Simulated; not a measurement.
# CdTe: single-point calculation

System: CdTe (8 atoms in the cell).
Method: DFT r2SCAN, scalar-relativistic, plane waves, PAW, no spin polarisation.

The structure derives from an entry of the Crystallography Open Database. It belongs to a series of runs on one base structure; here: all atoms moved at random (sigma 0.15 A a component), cell strained at random (sigma 0.03). Figures and captions count atoms from 1; the log counts them from 0 in places.

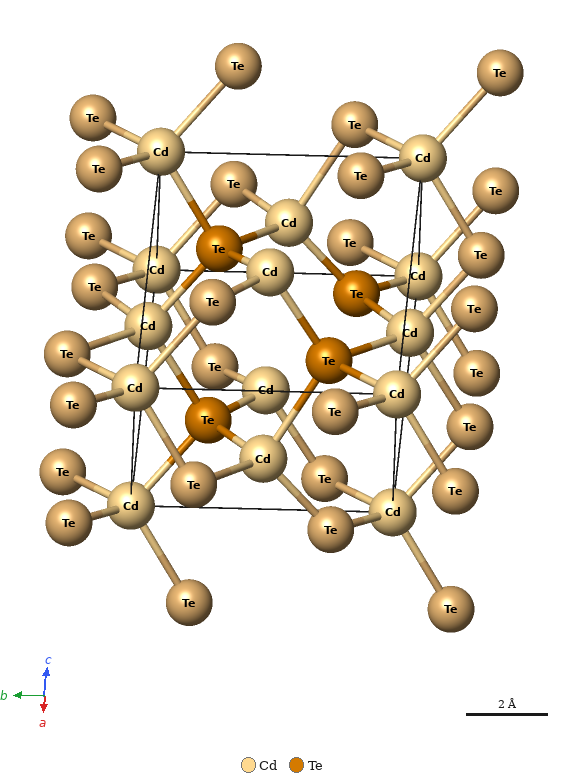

**Figure 1.** The structure as given in the input (ball-and-stick view of the cell of the calculation, set on other vectors, seen at an oblique angle; neighbours outside the cell are drawn fainter). Near neighbours in the crystal (not all of them lie inside the picture): Cd has 4 Te at 2.51 to 3.08 Å; Cd has 3 Te at 2.45 to 2.79 Å; Te has 3 Cd at 2.51 to 2.87 Å; Te has 4 Cd at 2.45 to 3.08 Å.

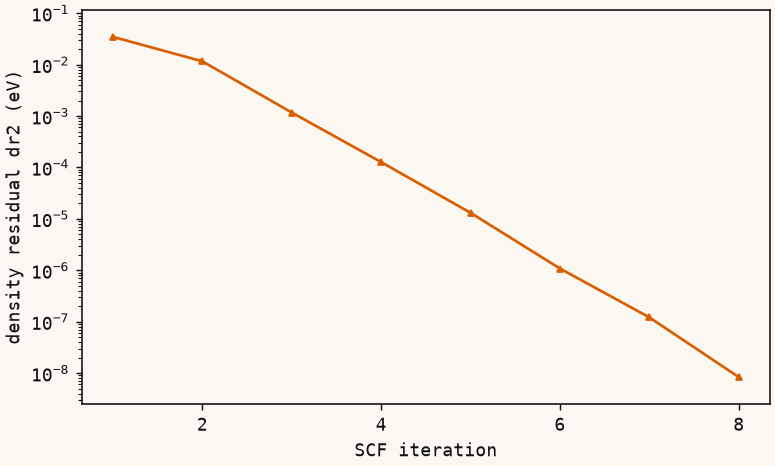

**Figure 2.** Convergence of the self-consistent field: density residual dr2 against the SCF iteration. The residual falls at every step.

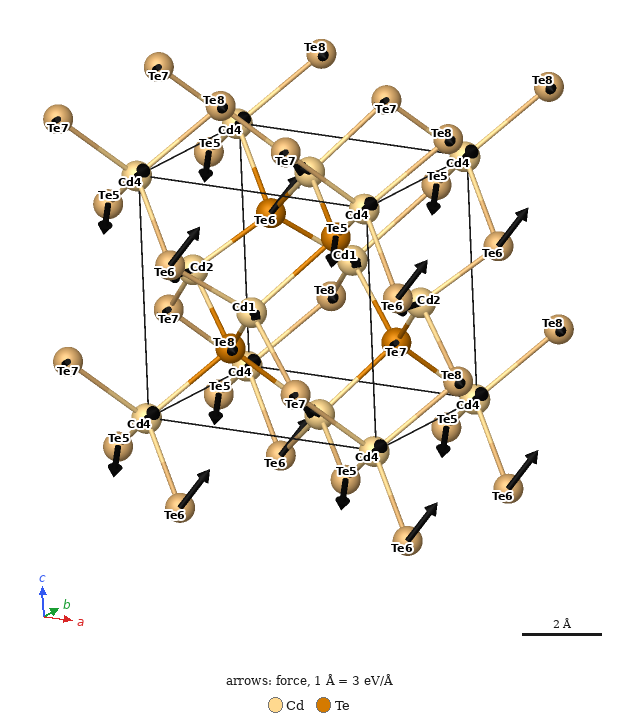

**Figure 3.** Forces on the atoms as black arrows (ball-and-stick view of the cell of the calculation, set on other vectors, seen slightly off an axis; neighbours outside the cell are drawn fainter; atoms are numbered from 1 in the order of the input). The largest act on Te6 (3.81 eV/Å); Cd2 (3.32 eV/Å); Te7 (3.03 eV/Å); Te5 (2.89 eV/Å), among others. The geometry is not a stationary point of this energy.

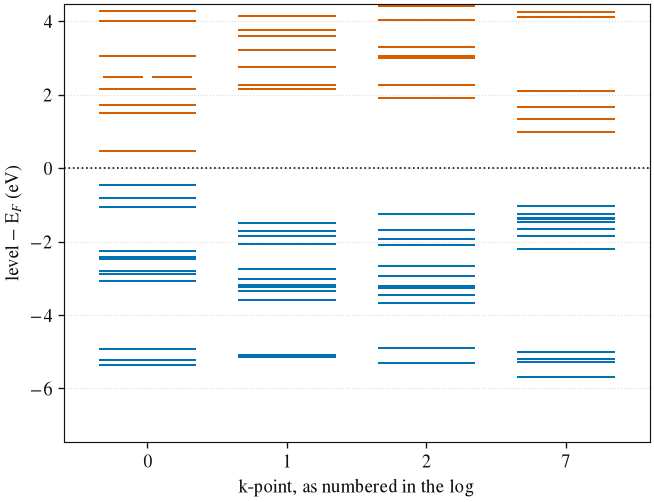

**Figure 4.** Kohn–Sham levels near the Fermi level (dotted) at the few k-points that the log prints; levels within 0.02 eV of each other stand side by side. Among these points the highest filled and lowest empty levels are 0.91 eV apart, which is the gap on the mesh.

The input and output of the run follow.

### Input
```yaml
crystal:
  lattice:
    - [6.476781199, -0.1419330509, -0.3202082126]
    - [0.1419330509, -6.422766567, 0.1031487718]
    - [0.3202082126, 0.1031487718, -6.4788591408]
  atoms:
    - { symbol: Cd, position: [0.0092084347, 0.4782966868, 0.5006073139] }
    - { symbol: Cd, position: [0.4673148195, -0.0190586538, 0.4927240718] }
    - { symbol: Cd, position: [0.5006173576, 0.5293850615, -0.0220165009] }
    - { symbol: Cd, position: [0.0009397254, -0.0087243213, -0.0041284849] }
    - { symbol: Te, position: [0.7798028784, 0.7593927395, 0.8004599484] }
    - { symbol: Te, position: [0.2556303421, 0.2387686412, 0.7159283467] }
    - { symbol: Te, position: [0.2670065772, 0.7750815137, 0.2576169701] }
    - { symbol: Te, position: [0.7194798652, 0.2468583323, 0.258808335] }
basis:
  ecutwfc: 300.0
kpoints:
  mp_grid: { grid: [2, 2, 2] }
hamiltonian:
  xc: r2scan
scf:
  occupations: { method: gaussian, width: 0.05 }
output:
  forces: true
  stress: true
  eigenvalues: true
```

Command:
```bash
dft run input.yaml --threads 1 --pin off --max-ram 2560MiB --backend cpu --events-out ev --progress --plain --runs-dir out
```

### Log
```
Warning: basis.ecutwfc = 300 eV is below the records' recommended 500 eV, and the density's cutoff is lower with it unless basis.ecutrho_ratio is high enough to keep the records' density cutoff: compare with a run at a higher cutoff
Engine: dft, x86_64-unknown-linux-gnu
Pseudopotentials: kind: paw
Pseudopotential: Cd, paw, valence charge 20, recommended cutoff 500 eV (meta_gga), Cd.paw
Pseudopotential: Te, paw, valence charge 16, recommended cutoff 500 eV (meta_gga), Te.paw
Functional definition: r2SCAN
  parameter k0 = 0.174
  parameter k1 = 0.065
  parameter a1 = 4.9479
  exchange = r2scan_x(k0 = k0, k1 = k1, a1 = a1)
  correlation = r2scan_c
Crystal: 8 atoms, lattice volume = 268.646 Å³
Basis set: ecut = 300 eV, 3161 PW (Γ), exchange–correlation on 160×160×160 points (64 copies of the dense FFT grid, shifted against one another)
Bands: 87, of which v1, the nominal top of the filled ones, is band 72 counted from 1 (71 counted from 0)
Symmetry: 1 space group operations
Space group: P1 (ITA 1), of the structure as read, at distance tolerance 6.5e-5 Å
k-points: 8
Non-local potential: Cd, projectors of the file, l = 0: 3, l = 1: 2, l = 2: 2, l = 3: 1
Non-local potential: Te, projectors of the file, l = 0: 2, l = 1: 2, l = 2: 2, l = 3: 2
PAW form: soft (Blöchl's): semilocal exchange-correlation on the pseudo side does not see the compensation charge
PAW frozen core: Cd, regenerated for the run's functional (the file was generated under x = pbe(κ = 0.804, μ = 0.2195149727645171), c = pbe(β = 0.06672455060314922))
PAW frozen core: Te, regenerated for the run's functional (the file was generated under x = pbe(κ = 0.804, μ = 0.2195149727645171), c = pbe(β = 0.06672455060314922))
PAW one-centre angular grid: Cd, 590 points (default); XC on 160 Gauss nodes
PAW one-centre angular grid: Te, 590 points (default); XC on 160 Gauss nodes
Initial density: superposition of atomic densities (neutral atoms: chi_scale 0, normalization atom), corrected by the library's trained network
Initial wavefunctions: pseudopotential atomic-orbital guess
Functional: x = r2scan, c = r2scan; τ floored in thin density (d = 2e-4 eV/Å³)
SCF iter   1: F=—  HF=-61053.305912 eV  |F-HF|=—  |Δ(HF+E_count)|=         —  Δρ=5.40e-3  dr2=3.47e-2  dr2_τ=6.69e-2  ethr=1.77e-3  ⟨swp⟩=6.4  Hψ=2751  notcnv=0  defer=12
preconditioner: auto → Resta (q_TF=auto, 2.459 Å⁻¹)  ε∞=3.6  [insulator: Δε(μ)=0.899 eV  Ē_g=12.030 eV  σ=0.050 eV  W_gap=1.00  n_scr=74 (ndim 8)  ℏωp=19.2 eV  f_vac=0.181  D(μ)=0.00/eV (n_scr^D=0)  ε∞_Penn≈3.6]
SCF iter   2: F=—  HF=-61053.354389 eV  |F-HF|=—  |Δ(HF+E_count)|=   4.85e-2  Δρ=3.00e-3  dr2=1.16e-2  dr2_τ=2.55e-3  ethr=2.41e-5  ⟨swp⟩=2.0  Hψ=1136  notcnv=0  defer=80
SCF iter   3: F=—  HF=-61053.361822 eV  |F-HF|=—  |Δ(HF+E_count)|=   7.43e-3  Δρ=6.61e-4  dr2=1.17e-3  dr2_τ=1.05e-4  ethr=8.03e-6  ⟨swp⟩=2.0  Hψ=959  notcnv=0  defer=48
automatic band count: iteration 3 solves 83 bands in place of 87: the levels show a gap, and the empty bands left out lie too high to hold charge; the band table lists the bands solved (type scf.n_extra_bands for more)
SCF iter   4: F=—  HF=-61053.362151 eV  |F-HF|=—  |Δ(HF+E_count)|=   3.30e-4  Δρ=1.92e-4  dr2=1.27e-4  dr2_τ=3.80e-6  ethr=8.15e-7  ⟨swp⟩=2.0  Hψ=897  notcnv=0  defer=48
SCF iter   5: F=—  HF=-61053.362195 eV  |F-HF|=—  |Δ(HF+E_count)|=   4.34e-5  Δρ=5.91e-5  dr2=1.31e-5  dr2_τ=3.38e-7  ethr=8.80e-8  ⟨swp⟩=2.0  Hψ=1013  notcnv=0  defer=48
SCF iter   6: F=—  HF=-61053.362197 eV  |F-HF|=—  |Δ(HF+E_count)|=   2.59e-6  Δρ=1.64e-5  dr2=1.08e-6  dr2_τ=2.54e-8  ethr=9.13e-9  ⟨swp⟩=2.0  Hψ=904  notcnv=0  defer=48
SCF iter   7: F=—  HF=-61053.362198 eV  |F-HF|=—  |Δ(HF+E_count)|=   5.39e-7  Δρ=5.76e-6  dr2=1.21e-7  dr2_τ=3.24e-9  ethr=7.48e-10  ⟨swp⟩=2.0  Hψ=1160  notcnv=0  defer=48
SCF iter   8: F=-61053.362198 eV  HF=-61053.362198 eV  |F-HF|=4.61e-9  |Δ(HF+E_count)|=   4.17e-9  Δρ=1.72e-6  dr2=8.34e-9  dr2_τ=2.51e-10  ethr=6.94e-11  ⟨swp⟩=9.1  Hψ=2603  notcnv=0
SCF 1 converged in 8 iterations: F = -61053.362198 eV  dr2 = 8.34e-9
  greatest PAW one-centre occupation: 1.001 electrons in one spin orbital (limit 2), on the Cd atom at site 0 (counted from 0), in its partial waves of l = 1
SCF converged after 8 iterations
Free energy (F): -61053.362198 eV
Harris-Foulkes:  -61053.362198 eV  (|F-HF|=4.61e-9)
Internal energy: -61053.362198 eV  (E = F + TS)
E sigma→0 (E₀):  -61053.362198 eV
Fermi energy:    8.168462 eV
--- Per-component energies (eV) ---
  E_band       = -3303.279249
  E_kinetic    = 2759.913707
  E_local      = -21859.847715  (includes V_loc(G=0)·N_el)
  E_nonlocal   = -1108.538584
  E_hartree    = 11030.419532
  E_xc         = -1138.298101
  E_vxc        = -1437.022902  (∫ρ·V_xc dr)
  E_paw        = -35171.516447  (= ΣΔE_a)
  E_vpaw       = -3816.005508  (= ΣTr[D̂ρ^β])
  E_aug_tail   = -0.009471  (compensation charges beyond the density's cutoff)
  E_vtau       = 97.390867  (kinetic-family band-sum trace: ∫τ·v_τ [+ j·A + Jᵃ·Aᵃ] dr)
  E_ewald      = -15564.365459
  E_core_change = -1.119661  (= ΣΔE_core)
  E_smearing   = -0.000000  (= −TS)
  E_closure    = -0.000000  (closes the sum)
  Σ components = -61053.362198   (vs F -61053.362198, Δ=0.00e0)
--- Forces (eV/Å), atoms counted from 1 ---
  atom   1  Cd    -0.71166397    -0.43898530     0.65210245
  atom   2  Cd     3.23327369     0.75024150    -0.05507438
  atom   3  Cd    -0.42398879     1.67507622    -0.25820112
  atom   4  Cd     1.25592409    -1.53119280    -1.22313526
  atom   5  Te    -0.70110239     0.70315022     2.70937036
  atom   6  Te    -1.06195013    -2.04378030    -3.03954450
  atom   7  Te    -2.31834050     1.61602691     1.09997904
  atom   8  Te     0.72783805    -0.73054916     0.11450357
  max |Σ_I F_I| component: 1.27e-5 eV/Å
--- Stress (GPa, compression-positive) ---
        5.383556      -0.142321       2.031171
       -0.142321       5.740521       3.931744
        2.031171       3.931744       5.167156
  P = ⅓ Tr σ = 5.4304 GPa (54.304 kbar)
--- Band table (eV; the first three rows and the last of 8) ---
  k-point 0: bands = ["-98.0560", "-97.7959", "-97.7697", "-97.6645", "-58.2395", "-58.2069", "-58.1650", "-57.9514", "-57.9508", "-57.9367", "-57.9349", "-57.9012", "-57.8908", "-57.8203", "-57.8104", "-57.7943", "-29.6263", "-29.6183", "-29.6039", "-29.5856", "-29.5719", "-29.5704", "-29.5463", "-29.5412", "-29.5190", "-29.5152", "-29.4791", "-29.4611", "-29.4144", "-29.3570", "-29.3539", "-29.0850", "-29.0834", "-29.0695", "-29.0647", "-29.0559", "-4.5100", "-4.0958", "-3.9715", "-3.2948", "-1.6508", "-1.6282", "-1.5224", "-1.4958", "-1.4515", "-1.4243", "-1.2898", "-1.1960", "-1.1894", "-1.1763", "-1.1454", "-1.1319", "-1.1127", "-1.0837", "-1.0592", "-0.9923", "-0.9676", "-0.5749", "-0.5281", "-0.4766", "2.8098", "2.9422", "3.2399", "5.0895", "5.2724", "5.3540", "5.7036", "5.7496", "5.9216", "7.1122", "7.3540", "7.7119", "8.6250", "9.6563", "9.8878", "10.3062", "10.6355", "10.6529", "11.2078", "12.1583", "12.4489", "13.1866", "15.2186"]
  k-point 1: bands = ["-98.0560", "-97.7959", "-97.7697", "-97.6645", "-58.2395", "-58.2070", "-58.1652", "-57.9513", "-57.9510", "-57.9368", "-57.9348", "-57.9013", "-57.8911", "-57.8204", "-57.8107", "-57.7941", "-29.6266", "-29.6177", "-29.6041", "-29.5854", "-29.5719", "-29.5711", "-29.5460", "-29.5424", "-29.5200", "-29.5156", "-29.4793", "-29.4612", "-29.4140", "-29.3581", "-29.3544", "-29.0855", "-29.0829", "-29.0699", "-29.0651", "-29.0564", "-4.3258", "-4.2337", "-3.9883", "-3.3086", "-1.6366", "-1.6125", "-1.5164", "-1.4976", "-1.4317", "-1.4037", "-1.2927", "-1.2347", "-1.1805", "-1.1725", "-1.1596", "-1.1193", "-1.1160", "-1.0961", "-1.0661", "-0.9864", "-0.9707", "-0.9509", "-0.4678", "-0.3878", "3.0324", "3.0920", "4.5752", "4.8275", "4.9364", "4.9901", "5.1607", "5.4268", "6.0986", "6.3244", "6.4573", "6.6669", "10.3117", "10.4401", "10.9217", "11.3785", "11.7513", "11.9129", "12.3165", "12.9447", "13.2307", "13.4148", "14.0449"]
  k-point 2: bands = ["-98.0560", "-97.7959", "-97.7697", "-97.6645", "-58.2396", "-58.2070", "-58.1653", "-57.9515", "-57.9511", "-57.9368", "-57.9349", "-57.9014", "-57.8910", "-57.8204", "-57.8106", "-57.7943", "-29.6264", "-29.6185", "-29.6039", "-29.5855", "-29.5729", "-29.5710", "-29.5468", "-29.5419", "-29.5197", "-29.5161", "-29.4796", "-29.4614", "-29.4150", "-29.3576", "-29.3542", "-29.0855", "-29.0839", "-29.0702", "-29.0648", "-29.0564", "-4.3369", "-4.2283", "-3.9755", "-3.3122", "-1.6333", "-1.6204", "-1.5147", "-1.4972", "-1.4385", "-1.4029", "-1.2790", "-1.2393", "-1.1873", "-1.1629", "-1.1489", "-1.1285", "-1.1180", "-1.0888", "-1.0188", "-0.9966", "-0.9940", "-0.9714", "-0.4618", "-0.4021", "2.8507", "3.2776", "4.5019", "4.7170", "4.9132", "4.9690", "5.2396", "5.4886", "6.0841", "6.2291", "6.4882", "6.9138", "10.0613", "10.4200", "11.1684", "11.2203", "11.4536", "12.1956", "12.5770", "12.7633", "13.4767", "13.6437", "14.1140"]
  k-point 7: bands = ["-98.0560", "-97.7959", "-97.7697", "-97.6645", "-58.2397", "-58.2072", "-58.1650", "-57.9516", "-57.9508", "-57.9370", "-57.9351", "-57.9014", "-57.8909", "-57.8205", "-57.8106", "-57.7944", "-29.6266", "-29.6183", "-29.6045", "-29.5863", "-29.5729", "-29.5713", "-29.5461", "-29.5421", "-29.5196", "-29.5159", "-29.4790", "-29.4616", "-29.4156", "-29.3576", "-29.3546", "-29.0855", "-29.0832", "-29.0708", "-29.0648", "-29.0570", "-4.2793", "-4.1867", "-4.0434", "-3.3181", "-1.6495", "-1.6226", "-1.5304", "-1.4797", "-1.4300", "-1.4076", "-1.2995", "-1.2411", "-1.1814", "-1.1548", "-1.1399", "-1.1230", "-1.0976", "-1.0789", "-0.9906", "-0.9672", "-0.8038", "-0.7565", "-0.6553", "-0.5282", "2.4720", "2.8885", "2.9774", "3.1554", "5.9765", "6.3312", "6.5096", "6.7010", "6.7698", "6.8029", "6.9169", "7.1346", "9.1572", "9.4953", "9.8404", "10.2645", "12.2702", "12.4097", "12.8568", "12.9881", "13.1050", "13.1767", "13.6788"]
```

### Summary

```tsv
quantity	value
outcome	converged
space group (tolerance 0.01 Å)	P1 (1)
electrons treated	144
free energy	−61053.3622 eV
Fermi energy	8.168 eV
gap on the k-point mesh	0.91 eV
pressure	5.43 GPa
largest force (length of the vector)	3.814 eV/Å
hardware	1 thread of Intel Xeon @ 2.50GHz (Skylake/Cascade Lake), 32 GiB of memory available, shared host
wall time	17 s
peak memory	0.76 GiB
```

Warnings of the run: the cutoff is below the recommended one.
